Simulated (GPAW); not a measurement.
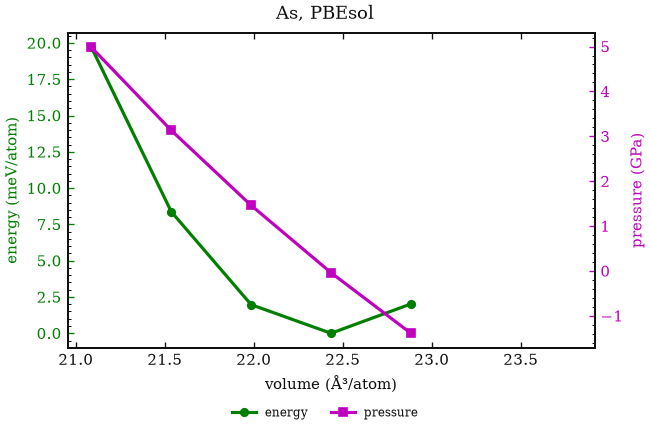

The picture above shows the energy and pressure against volume for As, space group Cmce (No. 64).

Cell as given: a = 5.795 Å, b = 5.795 Å, c = 4.470 Å, α = 90.00°, β = 90.00°, γ = 143.29°; 4 atoms.

Calculation (GPAW 26.7.0): PAW DFT in plane waves, on a grid or in atomic orbitals, no spin polarisation; energies at scaled volumes of the given cell, shape and fractions fixed, counted from the fit's minimum, third-order Birch-Murnaghan fit. Level: PBEsol.

```json
{"setting": "k mesh", "value": "8×8×6"}
{"setting": "occupations", "value": "Fermi–Dirac"}
{"setting": "smearing width", "value": "0.05 eV"}
{"setting": "potentials", "value": "PAW data sets made by gpaw setup for the functional"}
{"setting": "wave cutoff", "value": "600 eV"}
{"setting": "program settings", "value": "basis pw"}
```

The points at volume 23.33 Å³/atom and 23.78 Å³/atom are left out of the plot. What values does the calculation give there?

| volume (Å³/atom) | energy (meV/atom) | pressure (GPa) |
| --- | --- | --- |
| 23.33 | 7.65 | −2.61 |
| 23.78 | 16.51 | −3.71 |

Caveats: shape and atomic fractions are frozen while scaling, which makes layered, chain and framework solids too stiff.

Run time: the PBEsol equation of state behind this (4 atoms in its input) needed 3.6 min of wall time on 4 MPI ranks of Arm Neoverse V2. The host was shared, so the time is rough.
